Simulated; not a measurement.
# Ba₂NF: crystal structure

Ba₂NF (space group R3̄m, No. 166), a = 3.905 Å and c = 19.427 Å. This is the relaxed structure, by LDA.

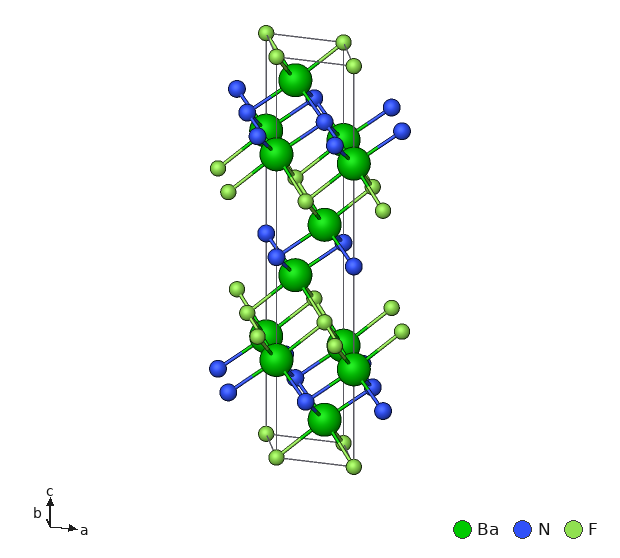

The frame is the conventional cell. Atoms beyond the cell are drawn where they complete the neighbours of those inside.

Each Ba has three N and three F neighbours, three at 2.70 Å and three at 2.85 Å, at the corners of an octahedron. Each N is bound to six Ba. Each F is bound to six Ba. The bonds link all atoms into one three-dimensional net.

With 3 formula units in a cell of 256.6 Å³ the density is 5.97 g/cm³. The run says nothing on whether this crystal structure is the stable one.

Measured cost: 4.8 s on 4 threads of Arm Neoverse V2, shared host (cell relaxation, LDA, Ba2NF, 4 atoms, k-mesh 9×9×9, cutoff 420 eV).
